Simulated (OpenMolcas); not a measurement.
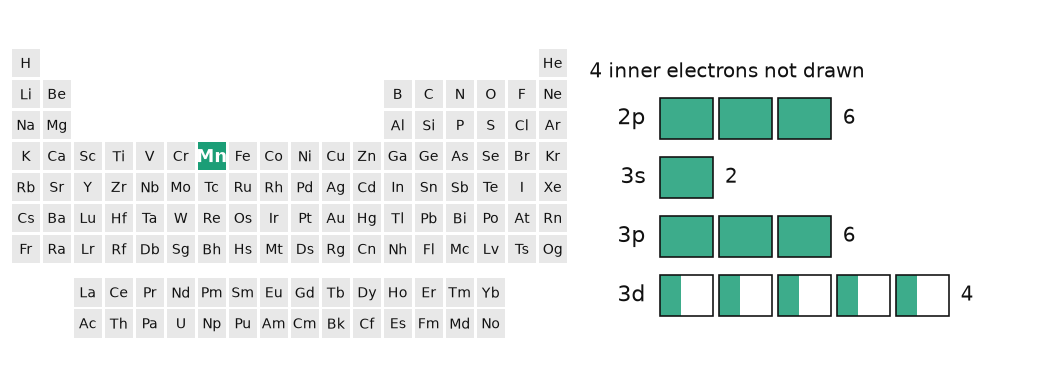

Left, the place of manganese in the periodic table; right, the outer shells of the leading configuration of the lowest level: a box for each of the 2l + 1 orbitals, shaded by the share of the shell that is filled, with the electron count at the right.

**Multiconfigurational calculation for Mn³⁺ (part 1 of 2)**

Mn³⁺, among 4 point charges of −1.25 e at 2.1 Å, tetrahedron (Td), whose field is part of the energies. Computed at this level: state-averaged CASSCF, active space 4 electrons in the shell 3d, basis ANO-RCC-VDZP, DKH2 scalar Hamiltonian, spin-orbit coupling by RASSI with atomic mean-field integrals (OpenMolcas).

**Input file**
```
&GATEWAY
Coord
1

Mn 0.0 0.0 0.0
Basis=ANO-RCC-VDZP
Group=NoSym
NoMove
AngMom=0.0 0.0 0.0
AMFI
XField
4 Angstrom 0
1.212436 1.212436 1.212436 -1.250000
1.212436 -1.212436 -1.212436 -1.250000
-1.212436 1.212436 -1.212436 -1.250000
-1.212436 -1.212436 1.212436 -1.250000
&SEWARD
&RASSCF
FileOrb=start.orb
Symmetry=1
Spin=5
nActEl=4 0 0
Inactive=9
Ras2=5
CIRoot=5 5 1
SDav=5
CIMx=300
Iter=120 100
PrWF=0.3
OrbListing=Nothing
MaxOrb=0
>>> COPY $Project.JobIph JOB001
&RASSCF
FileOrb=start.orb
Symmetry=1
Spin=3
nActEl=4 0 0
Inactive=9
Ras2=5
CIRoot=45 45 1
SDav=45
CIMx=300
Iter=120 100
PrWF=0.3
OrbListing=Nothing
MaxOrb=0
>>> COPY $Project.JobIph JOB002
&RASSCF
FileOrb=start.orb
Symmetry=1
Spin=1
nActEl=4 0 0
Inactive=9
Ras2=5
CIRoot=50 50 1
SDav=50
CIMx=300
Iter=120 100
PrWF=0.3
OrbListing=Nothing
MaxOrb=0
>>> COPY $Project.JobIph JOB003
&RASSI
NrOfJobIphs=3 5 45 50
1 2 3 4 5
1 2 3 4 5 6 7 8 9 10 11 12 13 14 15 16 17 18 19 20 21 22 23 24 25 26 27
28 29 30 31 32 33 34 35 36 37 38 39 40 41 42 43 44 45
1 2 3 4 5 6 7 8 9 10 11 12 13 14 15 16 17 18 19 20 21 22 23 24 25 26 27
28 29 30 31 32 33 34 35 36 37 38 39 40 41 42 43 44 45 46 47 48 49 50
IphNames
JOB001
JOB002
JOB003
EJob
SpinOrbit
DIPRint=1.0
SOCoupling=1000.0
Subsets=2
Property=9
'ANGMOM' 1 'ANGMOM' 2 'ANGMOM' 3 'MLTPL  1' 1 'MLTPL  1' 2 'MLTPL  1' 3
'AMFI' 1 'AMFI' 2 'AMFI' 3
SOProperty=3
'ANGMOM' 1 'ANGMOM' 2 'ANGMOM' 3
```

The file start.orb holds starting orbitals from an earlier step. A driver script formed the levels outside the program, from RASSI's spin-orbit matrix and the active-space energies, averaged over the components of each term or state.

Hardware: 1 CPU thread, shared host.

Launched with:
```bash
OMP_NUM_THREADS=1 MOLCAS_MEM=1689 MOLCAS_PROJECT=a pymolcas a.inp > a.log  # once for each step of the input, in one work folder
```

**Log (extracts)**
```
--- SEWARD ---
Basis set label: MN.ANO-RCC...5S4P2D1F.

      Electronic valence basis set:
      ------------------
      Associated Effective Charge  25.000000 au
      Associated Actual Charge     25.000000 au
      Nuclear Model: Point charge

      Shell  nPrim  nBasis  Cartesian Spherical Contaminant
         s      21       5        X
         p      15       4        X
         d      10       2                 X
         f       6       1                 X
                  Relativistic Douglas-Kroll-Hess integrals:
                    - DKH order of Hamiltonian: 2
                    - DKH order of Properties : 0
                  Atomic mean-field integrals
--- RASSCF ---
Wave function specifications:
      -----------------------------

      Number of closed shell electrons          18
      Number of electrons in active shells       4
      Max number of holes in RAS1 space          0
      Max nr of electrons in RAS3 space          0
      Number of inactive orbitals                9
      Number of active orbitals                  5
      Number of secondary orbitals              20
      Spin quantum number                      2.0
      State symmetry                             1
Orbital specifications:
      -----------------------

      Symmetry species                           1
                                                 a
      Frozen orbitals                            0
      Inactive orbitals                          9
      Active orbitals                            5
      RAS1 orbitals                              0
      RAS2 orbitals                              5
      RAS3 orbitals                              0
      Secondary orbitals                        20
      Deleted orbitals                           0
      Number of basis functions                 34
      Number of CSFs                             5
      Number of root(s) required                 5
      Iter CI   SX   CI       RASSCF       Energy    max ROT     max BLB   max BLB  Level Ln srch  Step   QN
          iter iter root      energy       change     param      element    value   shift minimum  type update
 Nr of preliminary CI iterations:   1
      Total energies have been shifted. Add                -1000.00 au
        1   1    6    0  -159.00113239    0.00E+00  -1.74E-01*   8  21 1 -3.32E-01*  0.00   0.00    SX    NO
        2   1    6    0  -159.15686678   -1.56E-01* -6.09E-02    7  20 1  2.30E-01*  0.17   0.00    SX    NO
        3   1    6    0  -159.17799313   -2.11E-02*  3.59E-02    9  22 1 -8.00E-02*  0.03   0.00    SX    NO
        4   1    6    0  -159.18194374   -3.95E-03*  1.96E-02    7  20 1  4.88E-02*  0.10   0.00    SX    NO
        5   1    6    0  -159.18330002   -1.36E-03*  6.76E-03    8  21 1 -2.62E-02*  0.06   0.65    QN   YES
        6   1    5    0  -159.18386033   -5.60E-04* -1.28E-04    9  22 1 -5.55E-04*  0.08   1.02    QN   YES
        7   1    4    0  -159.18386055   -2.18E-07*  2.08E-05    7  11 1  2.14E-05   0.08   1.00    QN   YES
        8   1    3    0  -159.18386055   -1.33E-09   4.56E-06    7  11 1  6.34E-06   0.08   0.93    QN   YES
      Convergence after  8 iterations
        9   1    3    0  -159.18386055   -1.17E-10   4.56E-06    9  10 1  1.47E-06   0.08   0.93    QN   YES
      Natural orbitals and occupation numbers for root  1
      sym 1:   0.000000   1.000000   1.000000   1.000000   1.000000
      Natural orbitals and occupation numbers for root  2
      sym 1:   1.000000   1.000000   1.000000   1.000000   0.000000
      Natural orbitals and occupation numbers for root  3
      sym 1:   1.000000   1.000000   1.000000   0.000000   1.000000
::    RASSCF root number  1 Total energy:  -1159.18520645
::    RASSCF root number  2 Total energy:  -1159.18520645
::    RASSCF root number  3 Total energy:  -1159.18520645
::    RASSCF root number  4 Total energy:  -1159.18184171
::    RASSCF root number  5 Total energy:  -1159.18184171
--- RASSCF ---
Wave function specifications:
      -----------------------------

      Number of closed shell electrons          18
      Number of electrons in active shells       4
      Max number of holes in RAS1 space          0
      Max nr of electrons in RAS3 space          0
      Number of inactive orbitals                9
      Number of active orbitals                  5
      Number of secondary orbitals              20
      Spin quantum number                      1.0
      State symmetry                             1
Orbital specifications:
      -----------------------

      Symmetry species                           1
                                                 a
      Frozen orbitals                            0
      Inactive orbitals                          9
      Active orbitals                            5
      RAS1 orbitals                              0
      RAS2 orbitals                              5
      RAS3 orbitals                              0
      Secondary orbitals                        20
      Deleted orbitals                           0
      Number of basis functions                 34
      Number of CSFs                            45
      Number of root(s) required                45
      Iter CI   SX   CI       RASSCF       Energy    max ROT     max BLB   max BLB  Level Ln srch  Step   QN
          iter iter root      energy       change     param      element    value   shift minimum  type update
 Nr of preliminary CI iterations:   1
      Total energies have been shifted. Add                -1000.00 au
        1   1    5    0  -159.01967808    0.00E+00  -1.72E-02   12  25 1 -1.80E-02*  0.08   0.00    SX    NO
        2   1    6    0  -159.02069266   -1.01E-03*  5.99E-03    9  20 1 -2.01E-02*  0.05   0.00    SX    NO
        3   1    5    0  -159.02084806   -1.55E-04*  3.97E-03    9  20 1  8.75E-03*  0.06   0.00    SX    NO
        4   1    5    0  -159.02089638   -4.83E-05*  2.18E-03    9  20 1 -5.36E-03*  0.06   0.00    SX    NO
        5   1    5    0  -159.02091173   -1.54E-05* -7.97E-04    9  20 1  3.00E-03*  0.06   0.64    QN   YES
        6   1    4    0  -159.02091920   -7.46E-06*  5.43E-06    9  20 1  8.70E-06   0.06   1.01    QN   YES
        7   1    2    0  -159.02091920   -2.31E-10  -2.23E-07    9  20 1 -9.22E-07   0.06   1.03    QN   YES
      Convergence after  7 iterations
        8   1    2    0  -159.02091920   -5.00E-12  -2.23E-07    9  20 1 -1.38E-07   0.06   1.03    QN   YES
      Natural orbitals and occupation numbers for root  1
      sym 1:   1.344085   0.635080   0.511294   0.994436   0.515104
      Natural orbitals and occupation numbers for root  2
      sym 1:   1.343022   0.515298   0.634724   0.511373   0.995583
      Natural orbitals and occupation numbers for root  3
      sym 1:   0.636865   0.511744   1.349613   0.988463   0.513315
::    RASSCF root number  1 Total energy:  -1159.07968761
::    RASSCF root number  2 Total energy:  -1159.07968761
::    RASSCF root number  3 Total energy:  -1159.07968761
::    RASSCF root number  4 Total energy:  -1159.07856907
::    RASSCF root number  5 Total energy:  -1159.07856907
::    RASSCF root number  6 Total energy:  -1159.07856907
::    RASSCF root number  7 Total energy:  -1159.07614858
::    RASSCF root number  8 Total energy:  -1159.07614858
::    RASSCF root number  9 Total energy:  -1159.07614858
::    RASSCF root number 10 Total energy:  -1159.07602084
::    RASSCF root number 11 Total energy:  -1159.07602084
::    RASSCF root number 12 Total energy:  -1159.06576936
::    RASSCF root number 13 Total energy:  -1159.06576936
::    RASSCF root number 14 Total energy:  -1159.06576936
::    RASSCF root number 15 Total energy:  -1159.06145202
::    RASSCF root number 16 Total energy:  -1159.06145202
::    RASSCF root number 17 Total energy:  -1159.06145202
::    RASSCF root number 18 Total energy:  -1159.06120923
::    RASSCF root number 19 Total energy:  -1159.06120923
::    RASSCF root number 20 Total energy:  -1159.06120923
::    RASSCF root number 21 Total energy:  -1159.06003672
::    RASSCF root number 22 Total energy:  -1159.05149100
::    RASSCF root number 23 Total energy:  -1159.05149100
::    RASSCF root number 24 Total energy:  -1159.05149100
::    RASSCF root number 25 Total energy:  -1159.04927915
::    RASSCF root number 26 Total energy:  -1159.04927915
::    RASSCF root number 27 Total energy:  -1159.04804474
::    RASSCF root number 28 Total energy:  -1159.04804474
::    RASSCF root number 29 Total energy:  -1159.04804474
::    RASSCF root number 30 Total energy:  -1159.04726824
--- RASSCF ---
Wave function specifications:
      -----------------------------

      Number of closed shell electrons          18
      Number of electrons in active shells       4
      Max number of holes in RAS1 space          0
      Max nr of electrons in RAS3 space          0
      Number of inactive orbitals                9
      Number of active orbitals                  5
      Number of secondary orbitals              20
      Spin quantum number                      0.0
      State symmetry                             1
Orbital specifications:
      -----------------------

      Symmetry species                           1
                                                 a
      Frozen orbitals                            0
      Inactive orbitals                          9
      Active orbitals                            5
      RAS1 orbitals                              0
      RAS2 orbitals                              5
      RAS3 orbitals                              0
      Secondary orbitals                        20
      Deleted orbitals                           0
      Number of basis functions                 34
      Number of CSFs                            50
      Number of root(s) required                50
      Iter CI   SX   CI       RASSCF       Energy    max ROT     max BLB   max BLB  Level Ln srch  Step   QN
          iter iter root      energy       change     param      element    value   shift minimum  type update
 Nr of preliminary CI iterations:   1
      Total energies have been shifted. Add                -1000.00 au
        1   1    5    0  -158.94007149    0.00E+00  -7.96E-03   11  24 1 -8.53E-03*  0.06   0.00    SX    NO
        2   1    5    0  -158.94032445   -2.53E-04*  2.84E-03    9  20 1 -1.03E-02*  0.05   0.00    SX    NO
        3   1    5    0  -158.94036513   -4.07E-05* -1.89E-03    9  20 1  4.57E-03*  0.05   0.00    SX    NO
        4   1    5    0  -158.94037803   -1.29E-05*  1.05E-03    9  20 1 -2.83E-03*  0.05   0.00    SX    NO
        5   1    5    0  -158.94038229   -4.25E-06* -3.89E-04    9  20 1  1.61E-03*  0.05   0.63    QN   YES
        6   1    3    0  -158.94038443   -2.14E-06*  1.62E-06   11  24 1 -2.39E-06   0.05   1.00    QN   YES
        7   1    2    0  -158.94038443   -2.48E-11   1.02E-07    9  20 1 -4.25E-07   0.05   1.05    QN   YES
      Convergence after  7 iterations
        8   1    2    0  -158.94038443    9.09E-13   1.02E-07    9  20 1 -4.88E-08   0.05   1.05    QN   YES
      Natural orbitals and occupation numbers for root  1
      sym 1:   1.586745   0.275504   0.275504   1.586745   0.275504
      Natural orbitals and occupation numbers for root  2
      sym 1:   0.212173   1.018006   0.942881   1.570073   0.256867
      Natural orbitals and occupation numbers for root  3
      sym 1:   1.603021   0.216702   0.983820   0.224604   0.971854
::    RASSCF root number  1 Total energy:  -1159.02890936
::    RASSCF root number  2 Total energy:  -1159.02742233
::    RASSCF root number  3 Total energy:  -1159.02742233
::    RASSCF root number  4 Total energy:  -1159.02742233
::    RASSCF root number  5 Total energy:  -1159.02597087
::    RASSCF root number  6 Total energy:  -1159.02597087
::    RASSCF root number  7 Total energy:  -1159.02597087
::    RASSCF root number  8 Total energy:  -1159.02303364
::    RASSCF root number  9 Total energy:  -1159.02255737
::    RASSCF root number 10 Total energy:  -1159.02255737
::    RASSCF root number 11 Total energy:  -1159.02247005
::    RASSCF root number 12 Total energy:  -1159.02247005
::    RASSCF root number 13 Total energy:  -1159.02247005
::    RASSCF root number 14 Total energy:  -1159.01799890
::    RASSCF root number 15 Total energy:  -1159.01677997
::    RASSCF root number 16 Total energy:  -1159.01677997
::    RASSCF root number 17 Total energy:  -1159.01677997
::    RASSCF root number 18 Total energy:  -1159.01588296
::    RASSCF root number 19 Total energy:  -1159.01588296
::    RASSCF root number 20 Total energy:  -1159.01260399
::    RASSCF root number 21 Total energy:  -1159.01260399
::    RASSCF root number 22 Total energy:  -1159.01260399
::    RASSCF root number 23 Total energy:  -1158.98797192
::    RASSCF root number 24 Total energy:  -1158.97623238
::    RASSCF root number 25 Total energy:  -1158.97623238
::    RASSCF root number 26 Total energy:  -1158.97623238
::    RASSCF root number 27 Total energy:  -1158.97202176
::    RASSCF root number 28 Total energy:  -1158.97202176
::    RASSCF root number 29 Total energy:  -1158.94236092
::    RASSCF root number 30 Total energy:  -1158.94167603
```

(Continued in part 2.) Outcome of the run: converged.

The OpenMolcas run behind this took 21 s on one thread (processor not recorded).
